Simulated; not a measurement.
# Phonon-limited resistivity of TaS2 (R-3m), part 2 of 5

Aim: how strongly do electrons couple to phonons in TaS2 (R-3m), and what resistivity does that give?

DFT PBEsol, scalar-relativistic, plane waves, PAW.

So far. Step 2 (Relaxation): The largest force is now 0.0014 eV/Å and the largest stress component 0.035 GPa. Step 3 (Tight relaxation): The largest force is now 5.3e-6 eV/Å and the largest stress component 0.0071 GPa, small enough for phonons. The relaxed cell has a = 3.321, c = 18.419 Å (conventional setting).

### Step 4. Phonons by linear response: q 2×2×2, k 6×6×6

Before any scattering is computed, the phonons show whether the structure is a minimum.

Input file input.yaml:

```yaml
crystal:
  lattice:
    - [1.6604594015, 0.9586666824, 6.1395837912]
    - [-1.6604594015, 0.9586666824, 6.1395837912]
    - [0.0, -1.9173333648, 6.1395837912]
  atoms:
    - { symbol: Ta, position: [0.0, 0.0, 0.0] }
    - { symbol: S, position: [0.2497989852, 0.2497989852, 0.2497989852] }
    - { symbol: S, position: [0.7502010148, 0.7502010148, 0.7502010148] }
kpoints:
  mp_grid: { grid: [6, 6, 6] }
hamiltonian:
  xc: pbesol
scf:
  occupations: { method: methfessel_paxton, width: 0.2 }
output:
  eigenvalues: true
phonons:
  method: dfpt
  qmesh: [2, 2, 2]
  temperatures: { t_max: 1000, t_step: 50 }
  qpath:
    path:
      - [[0.0, 0.0, 0.0], [0.5, 0.5, 0.5], [0.81707911, 0.18292089, 0.5]]
      - [[0.5, -0.18292089, 0.18292089], [0.5, 0.0, 0.0], [0.0, 0.0, 0.0], [0.34146044, -0.34146044, 0.0]]
      - [[0.65853956, 0.0, 0.34146044], [0.5, 0.0, 0.5], [0.0, 0.0, 0.0]]
    npoints: 10
```

Launch:

```
$ dft run input.yaml --threads 4 --pin off --max-ram 10240MiB --backend cpu --events-out ev --progress --plain --runs-dir out
```

Numbers of over 12 decimals in the logs are rounded to 6 here.

The log of the run:

```text
[...]
Crystal: 3 atoms, lattice volume = 58.639 Å³
Basis set: ecut = 420 eV, 1179 PW (Γ), exchange–correlation on 90×90×90 points (8 copies of the dense FFT grid, shifted against one another)
Bands: 17, of which v1, the nominal top of the filled ones, is band 13 counted from 1 (12 counted from 0)
Symmetry: 12 space group operations
k-points: 32 of 216
[...]
SCF iter   1: F=—  HF=-11579.521875 eV  |F-HF|=—  |Δ(HF+E_count)|=         —  Δρ=6.31e-3  dr2=4.20e-2  ethr=1.77e-3  ⟨swp⟩=5.0  Hψ=2938  notcnv=0
[...]
SCF iter   9: F=-11579.513479 eV  HF=-11579.513479 eV  |F-HF|=1.82e-12  |Δ(HF+E_count)|=    0.00e0  S|Δr|=    0.00e0  Δρ=3.82e-8  dr2=7.73e-13  ethr=1.00e-12  ⟨swp⟩=6.4  Hψ=2450  notcnv=0
SCF 1 converged in 9 iterations: F = -11579.513479 eV  dr2 = 7.73e-13
[...]
phonons: the bands overlap, so this run is a metal and interpolates without the dipole-dipole term. If the crystal is really an insulator or semiconductor, its LO-TO splitting is missing
NSCF: frozen V_eff on 32 k-points
WARN: eigensolver did not converge in 3 slots of this pass, the one above among them; of largest residual over every band (k=25): 1 band(s) unlocked (lowest unlocked band 16, counted from 0; max residual 2.04e-5 eV among the unlocked bands, 2.04e-5 eV over every band); of lowest unlocked band (k=12): band 16
[...]
DFPT response loops at q = (0, 0, 0) (fractional): preconditioner auto → Kerker (q_TF=auto, 2.367 Å⁻¹) (partly filled bands, converged f_vac=0.019); β = 1.00, the filter's whole step (`scf.mixing.beta` (0.50) is not read by the response loops under this deck's `scf.mixing.preconditioner`; to damp them name `kerker` or `kerker_dos`, under which they read `scf.mixing.beta`, and type it under 1.00, their step now; both keys bind the ground state too); Broyden in place of MSR1
[...]
SCF converged after 9 iterations
Stability not checked: this state was not tested for a lower state beside it, because cold or Methfessel-Paxton smearing, or corrected tetrahedra, fill the levels in a way that the test cannot read (fill_not_monotonic; see scf.lower_state_search)
Free energy (F): -11579.513479 eV
[...]
Internal energy: -11579.509120 eV  (E = F + TS)
E sigma→0 (E₀):  -11579.512389 eV
Entropy (-TS):   -0.004360 eV (-1.453 meV/atom)
Fermi energy:    10.152220 eV
[...]
--- Band table (eV; the first three rows and the last of 32) ---
  k-point 0: bands = [... 9 lower, 8.5410, 9.5560, 9.5560, 10.0834, 10.2547, 10.2547, 14.1399, 14.1399]
  k-point 1: bands = [... 9 lower, 7.3276, 8.5373, 8.6297, 9.8839, 11.1131, 11.4014, 13.6709, 14.0656]
  k-point 2: bands = [... 9 lower, 6.3973, 7.5046, 8.2362, 9.2781, 12.2879, 12.4464, 14.3333, 14.5410]
  k-point 31: bands = [... 9 lower, 6.5116, 9.4439, 9.4439, 10.2766, 10.2766, 10.9940, 14.2475, 14.2475]
--- Phonons (Γ-DFPT): 4 representative perturbations + reference (Σ response iterations 12) ---
  ASR residual: 2.477e-5 → 0.000e0 eV/Å²; symmetrization residual: 4.943e-6 eV/Å²
  ASR residual per site (eV/Å²): 2.48e-5 9.19e-6 9.19e-6
  Γ frequencies (cm⁻¹): 0.00 0.00 0.00 175.33 175.33 246.02 246.02 354.26 381.57
--- Phonons (arbitrary-q DFPT): 4 irreducible q on the 2×2×2 mesh ---
  q = [0.0000, 0.0000, 0.0000] (star 1, of the zone-centre solve; hermiticity 3.90e-7, symmetrization 4.25e-14): 0.00 0.00 0.00 175.33 175.33 246.02 246.02 354.26 381.57
  q = [0.0000, 0.0000, -0.5000] (star 3, 6 solved perturbations on 68 of 216 k-point pairs; hermiticity 2.58e-7, symmetrization 5.03e-14): 88.29 106.80 122.30 249.82 276.41 300.95 315.94 345.92 347.61
  q = [0.0000, -0.5000, -0.5000] (star 3, 4 solved perturbations in 360 linear systems a pass and spin channel, the states on 112 of 216 k-point pairs; hermiticity 2.65e-7, symmetrization 2.06e-11): 87.04 105.93 117.04 252.45 272.44 305.61 313.41 346.20 347.08
[...]
sum rule: each row above includes the acoustic sum rule's correction from the zone centre's row sums; it moved no ω² by more than (0.28 cm⁻¹)²
  mesh force constants: q→R imaginary residual 2.56e-17; ASR residual 2.477e-5 → 0.000e0 eV/Å²; symmetrization residual 1.243e-14 eV/Å²
  interpolated dispersion: 73 rows × 9 modes
  density of states and harmonic sums: on the 22×22×22 q-mesh, interpolated from the force constants of a 2×2×2 supercell (no non-analytic term)
  largest difference from the sums on the solved wave vectors: F 3.81e-2 eV, S 7.03e-5 and C_V 3.23e-5 eV/K
  zero-point energy: 0.127169 eV/cell   skipped modes (ω ≤ 0): 3   left out of the sums: 3.13e-5 of the cell's modes: C_V's classical limit lies that fraction below 3 k_B per atom; for a crystal, a wire or a layer, F and S can be off by more, and a phonons.interpolated_qmesh denser along its periods is the remedy for the sampling
```

It took 51 s on 4 threads of Arm Neoverse V2, shared host; peak memory 0.76 GiB; 3.3 min of CPU time.

Reading the cycles: dr2 is the Hartree energy of the density residual (eV), the measure of convergence; HF is the Harris–Foulkes estimate of the energy, which meets the free energy F at convergence.

This step gave:

```yaml
zero_point_energy: 0.1272 eV/cell
share_of_imaginary_modes_in_the_plain_interpolation_between_solved_wavevectors: 0
highest_frequency_solved_or_plainly_interpolated: 384.1 cm⁻¹
debye_temperature_second_moment: 466 K
```

Solved on the 2×2×2 mesh alone; all other wavevectors are interpolated. The phonon branches at the labelled points (cm⁻¹):

| point | branch 1 | branch 2 | branch 3 | branch 4 | branch 5 | branch 6 | branch 7 | branch 8 | branch 9 |
| --- | --- | --- | --- | --- | --- | --- | --- | --- | --- |
| Γ | 0 | 0 | 0 | 175 | 175 | 246 | 246 | 354 | 382 |
| T | 8 | 8 | 29 | 175 | 175 | 244 | 244 | 355 | 384 |
| H2 | 91 | 120 | 120 | 294 | 296 | 303 | 312 | 331 | 333 |
| jump to H0 | 91 | 120 | 120 | 294 | 296 | 303 | 312 | 331 | 333 |
| L | 88 | 107 | 122 | 250 | 276 | 301 | 316 | 346 | 348 |
| Γ | 0 | 0 | 0 | 175 | 175 | 246 | 246 | 354 | 382 |
| S0 | 91 | 120 | 120 | 296 | 297 | 302 | 311 | 332 | 333 |
| jump to S2 | 91 | 120 | 120 | 296 | 297 | 302 | 311 | 332 | 333 |
| F | 87 | 106 | 117 | 252 | 272 | 306 | 313 | 346 | 347 |
| Γ | 0 | 0 | 0 | 175 | 175 | 246 | 246 | 354 | 382 |

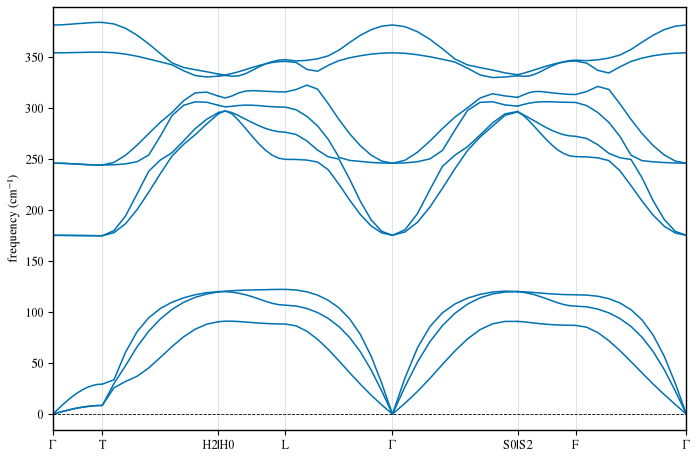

Phonon branches along the path.

Lowest modes at the softest wavevector of the mesh. Modes at q = (0.500, 0.500, 0.500), with each element's share of the kinetic energy:

| mode | frequency (cm⁻¹) | Ta % | S % |
| --- | --- | --- | --- |
| 1 | 8.5 | 75 | 25 |
| 2 | 8.5 | 75 | 25 |
| 3 | 29.4 | 75 | 25 |
| 4 | 174.9 | 25 | 75 |
| 5 | 174.9 | 25 | 75 |
| 6 | 244.3 | 0 | 100 |

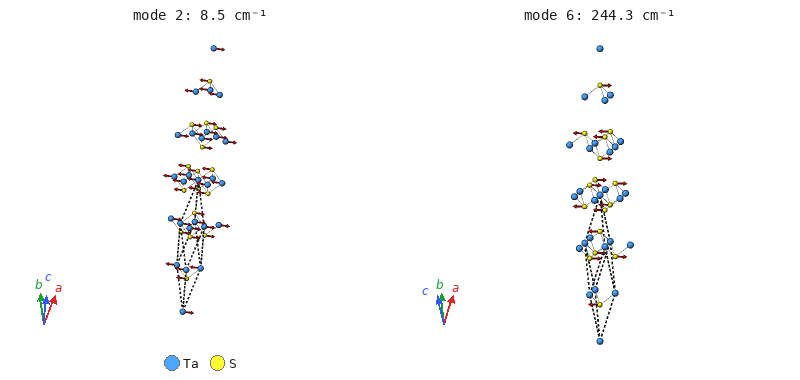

Displacement patterns of modes 2 and 6 at q = (0.500, 0.500, 0.500); arrows are exaggerated. Bonds to atoms that aren't drawn are left out. 2×2×2 cells are drawn. The axes are those of the cell as run, not the conventional ones. Some periodic images of atoms are drawn too.

Among the solved wavevectors the lowest mode, translations apart, is 8.5 cm⁻¹, so these are real on this k mesh.

### Step 5. Resistivity: q 2×2×2, k 6×6×6, scattering 8×8×8

The cheapest meshes give a first estimate and the cost of a run.

input.yaml: that of step 4 with these lines changed.

```diff
@@ -27 +27,6 @@
     npoints: 10
+  electrical_resistivity:
+    mesh: [8, 8, 8]
+    temperatures: [20.0, 50.0, 77.0, 100.0, 150.0, 200.0, 300.0, 400.0, 600.0, 800.0]
+  superconductivity: { mesh: [8, 8, 8], eliashberg_equations: false }
+  electron_occupations: "off"
```

The log of the run:

```text
[...]
Crystal: 3 atoms, lattice volume = 58.639 Å³
Basis set: ecut = 420 eV, 1179 PW (Γ), exchange–correlation on 90×90×90 points (8 copies of the dense FFT grid, shifted against one another)
Bands: 17, of which v1, the nominal top of the filled ones, is band 13 counted from 1 (12 counted from 0)
Symmetry: 12 space group operations
k-points: 32 of 216
[...]
SCF iter   1: F=—  HF=-11579.521875 eV  |F-HF|=—  |Δ(HF+E_count)|=         —  Δρ=6.31e-3  dr2=4.20e-2  ethr=1.77e-3  ⟨swp⟩=5.0  Hψ=2938  notcnv=0
[...]
SCF iter   9: F=-11579.513479 eV  HF=-11579.513479 eV  |F-HF|=1.82e-12  |Δ(HF+E_count)|=    0.00e0  S|Δr|=    0.00e0  Δρ=3.82e-8  dr2=7.73e-13  ethr=1.00e-12  ⟨swp⟩=6.4  Hψ=2450  notcnv=0
SCF 1 converged in 9 iterations: F = -11579.513479 eV  dr2 = 7.73e-13
[...]
SCF iter   1: F=—  HF=-11579.521875 eV  |F-HF|=—  |Δ(HF+E_count)|=         —  Δρ=6.31e-3  dr2=4.20e-2  ethr=1.77e-3  ⟨swp⟩=5.0  Hψ=2938  notcnv=0
[...]
SCF iter   9: F=-11579.513479 eV  HF=-11579.513479 eV  |F-HF|=0.00e0  |Δ(HF+E_count)|=    0.00e0  S|Δr|=    0.00e0  Δρ=3.67e-8  dr2=7.16e-13  ethr=1.00e-12  ⟨swp⟩=2.5  Hψ=1101  notcnv=0
SCF 2 converged in 9 iterations: F = -11579.513479 eV  dr2 = 7.16e-13
[...]
SCF converged after 9 iterations
[...]
Free energy (F): -11579.513479 eV
[...]
Internal energy: -11579.509120 eV  (E = F + TS)
E sigma→0 (E₀):  -11579.512389 eV
Entropy (-TS):   -0.004360 eV (-1.453 meV/atom)
Fermi energy:    10.152220 eV
[...]
--- Band table (eV; the first three rows and the last of 32) ---
  k-point 0: bands = [... 9 lower, 8.5410, 9.5560, 9.5560, 10.0834, 10.2547, 10.2547, 14.1399, 14.1399]
  k-point 1: bands = [... 9 lower, 7.3276, 8.5373, 8.6297, 9.8839, 11.1131, 11.4014, 13.6709, 14.0656]
  k-point 2: bands = [... 9 lower, 6.3973, 7.5046, 8.2362, 9.2781, 12.2879, 12.4464, 14.3333, 14.5410]
  k-point 31: bands = [... 9 lower, 6.5116, 9.4439, 9.4439, 10.2766, 10.2766, 10.9940, 14.2475, 14.2475]
[...]
ASR residual: 1.567e-5 → 0.000e0 eV/Å²; symmetrization residual: 4.902e-8 eV/Å²
  ASR residual per site (eV/Å²): 1.57e-5 1.39e-5 1.39e-5
  Γ frequencies (cm⁻¹): 0.00 0.00 0.00 175.33 175.33 246.02 246.02 354.26 381.57
--- Phonons (arbitrary-q DFPT): 4 irreducible q on the 2×2×2 mesh ---
[...]
interpolated dispersion: 73 rows × 9 modes
[...]
--- Electrical resistivity: potentials and phonons of a 2×2×2 supercell ---
  scattering by harmonic phonons alone, with no dipole-dipole term; scattering by other electrons, impurities, surfaces and spin disorder is left out, and so is spin–orbit coupling
  the resistivity is that of a variational response, whose dependence on the energy is improved iteratively
  at the Fermi level of each mesh (of a tensor a third of its trace):
           mesh   spin    states/(eV spin)  plasma energy (eV)         λ      λ_tr    ħω_log (meV)
          8×8×8                     0.7748              4.4612    0.7687    0.9968          14.891
          4×4×4                     0.3895              2.0842    0.3140    0.3209          14.113
  resistivity on the deck's mesh, µΩ·cm:
     T (K)       trace/3  mesh converged            xx            yy            zz    lowest order   relaxation time
     20.00     5.3512e-1              no     4.8833e-2     4.8833e-2      1.5077e0       8.1945e-1         5.7518e-1
     50.00      8.2681e0              no      2.2269e0      2.2269e0      2.0350e1        1.0381e1          8.0020e0
     77.00      2.0607e1              no      6.4140e0      6.4140e0      4.8993e1        2.3506e1          1.9462e1
    100.00      3.2315e1              no      1.0245e1      1.0245e1      7.6455e1        3.5733e1          3.0424e1
    150.00      5.9181e1              no      1.8681e1      1.8681e1      1.4018e2        6.3415e1          5.5764e1
    200.00      8.6216e1              no      2.6962e1      2.6962e1      2.0472e2        9.1193e1          8.1333e1
    300.00      1.3926e2              no      4.2979e1      4.2979e1      3.3183e2        1.4608e2          1.3153e2
    400.00      1.9157e2              no      5.8574e1      5.8574e1      4.5757e2        2.0068e2          1.8101e2
    600.00      2.9595e2              no      8.9257e1      8.9257e1      7.0934e2        3.1051e2          2.7967e2
    800.00      3.9992e2              no      1.1958e2      1.1958e2      9.6060e2        4.2113e2          3.7785e2
  mean free path at 20 K (of a tensor a third of its trace): 2313 nm by what each carries, 1576 by the Fermi surface alone
[...]
the resistivity times a path that all electrons share, by the Fermi surface of the deck's mesh alone (a third of the trace): 3.365e-15 Ω·m²
  not converged in the mesh (λ; λ_tr; the resistivity at 20 K by 146.51 %; the resistivity at 50 K by 16.10 %; the resistivity at 77 K by 15.52 %; the resistivity at 100 K by 18.91 %; the resistivity at 150 K by 25.12 %; the resistivity at 200 K by 28.72 %; the resistivity at 300 K by 32.15 %; the resistivity at 400 K by 34.09 %; the resistivity at 600 K by 37.57 %; the resistivity at 800 K by 41.50 %): between neigh [...]
  vibrations of 8 cells: unjudged by the run; compare a larger repeat
  the changes of the potential over all sites missed a rigid shift's by 0.00 % (the site terms' by 0.01 %)
  between the force constants' wavevectors the phonons are obtained by Fourier interpolation alone: phonons.electron_occupations is off
--- Superconductivity: potentials and phonons of a 2×2×2 supercell ---
  pairing by harmonic phonons, in the closed forms alone; spin fluctuations are left out, and so is spin–orbit coupling
           mesh         λ    ħω_log (meV)  μ* declared at (meV)
          8×8×8    0.7687          14.891               21.868
          4×4×4    0.3140          14.113               22.628
  λ by the species' shares of the modes' patterns: Ta 0.4996, S 0.2692
  transition temperature on the deck's mesh (K), isotropic and anisotropic, restricted to the Fermi surface (FSR) and over the full bandwidth (FBW), and the last with the density of states resolved in a narrower window:
        μ*   McMillan   Allen–Dynes      iso. FSR      iso. FBW    aniso. FSR    aniso. FBW  narrow window
      0.08      8.520         8.987             -             -             -             -              -
      0.10      7.448         7.816             -             -             -             -              -
      0.12      6.425         6.712             -             -             -             -              -
      0.13      5.933         6.186             -             -             -             -              -
      0.14      5.456         5.679             -             -             -             -              -
      0.16      4.550         4.721             -             -             -             -              -
      0.20      2.957         3.052             -             -             -             -              -
  not judged without the Eliashberg equations: between neighbouring meshes, the two finest first, λ moves by 59.16 %
  vibrations of 8 cells: unjudged by the run; compare a larger repeat
[...]
```

The job ended after 76 s (4 threads; peak memory 0.88 GiB; 4.9 min of CPU time).

This step gave:

```
resistivity at 300 K                 : 139.3 μΩ cm, mean of the axes
coupling constant λ                  : 0.7687
density of states at the Fermi level : 0.7748 states/eV a spin and cell
log mean phonon energy ħω_log        : 14.89 meV
transport coupling constant λ_tr     : 1.102, 1.102, 0.7856 (xx, yy, zz)
Drude plasma energy                  : 5.341, 5.341, 1.629 eV (xx, yy, zz)
resistivity times mean free path     : 10.24, 10.24, 80.46 × 10⁻¹⁶ Ω m² (xx, yy, zz)
second-moment phonon energy ħω₂      : 21.87 meV
```

The Eliashberg function α²F has structure finer than the step of the table below, so its rows give means over 2.5 meV, whole bins alone (the curve runs from 0.186 to 47.4 meV). Peaks (meV: height): α²F 14.32: 1.07, 31.44: 0.526, 39.25: 0.323, 42.97: 0.655; α²F tr 14.32: 1.62, 31.44: 0.578, 42.60: 0.700.

Table of Eliashberg function α²F by phonon energy; means over each step:

| phonon energy (meV) | α²F | α²F tr |
| --- | --- | --- |
| 2.5 | 0.0117 | 0.00609 |
| 5.0 | 0.0211 | 0.0157 |
| 7.5 | 0.0399 | 0.0388 |
| 10.0 | 0.162 | 0.223 |
| 12.5 | 0.567 | 0.880 |
| 15.0 | 0.481 | 0.704 |
| 17.5 | 0 | 0 |
| 20.0 | 0 | 0 |
| 22.5 | 0.0198 | 0.0152 |
| 25.0 | 0.0651 | 0.0500 |
| 27.5 | 0.0753 | 0.0793 |
| 30.0 | 0.171 | 0.198 |
| 32.5 | 0.337 | 0.376 |
| 35.0 | 0.186 | 0.212 |
| 37.5 | 0.145 | 0.164 |
| 40.0 | 0.105 | 0.0993 |
| 42.5 | 0.433 | 0.458 |
| 45.0 | 0.0519 | 0.0577 |

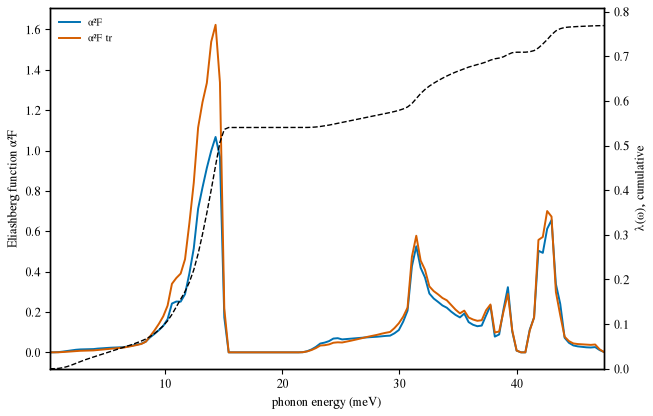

Eliashberg function α²F against phonon energy. The dashed line is the running λ.

Resistivity, by row:

| T (K) | ρ_xx (μΩ cm) | ρ_yy | ρ_zz | ρ by Ziman's lowest order, mean | ρ by relaxation times, mean | within 2 % of the coarser mesh |
| --- | --- | --- | --- | --- | --- | --- |
| 20 | 0.04883 | 0.04883 | 1.508 | 0.8194 | 0.5752 | no |
| 50 | 2.227 | 2.227 | 20.35 | 10.38 | 8.002 | no |
| 77 | 6.414 | 6.414 | 48.99 | 23.51 | 19.46 | no |
| 100 | 10.24 | 10.24 | 76.45 | 35.73 | 30.42 | no |
| 150 | 18.68 | 18.68 | 140.2 | 63.42 | 55.76 | no |
| 200 | 26.96 | 26.96 | 204.7 | 91.19 | 81.33 | no |
| 300 | 42.98 | 42.98 | 331.8 | 146.1 | 131.5 | no |
| 400 | 58.57 | 58.57 | 457.6 | 200.7 | 181 | no |
| 600 | 89.26 | 89.26 | 709.3 | 310.5 | 279.7 | no |
| 800 | 119.6 | 119.6 | 960.6 | 421.1 | 377.8 | no |

Some states were left unconverged by the eigensolver. By its own test the run is not converged in the mesh. λ = 0.769 and 139 μΩ cm at 300 K. The run's own test puts 32 % between its two finest meshes on the component of the resistivity at 300 K that moves most, so it is not converged. By the run's own test λ moves by 59 % between its two finest scattering meshes.

(Part 2 of 5 ends here.)

[Logs are printed without paths, hosts, clocks, repeated set-up lines and the standing remarks that a program may print on its own settings, such as how far it seeks lower states.]

[Hosts, paths, dates, database ids (printed as entryN), source tags and the programs' standing remarks are cut or masked in the printed files.]
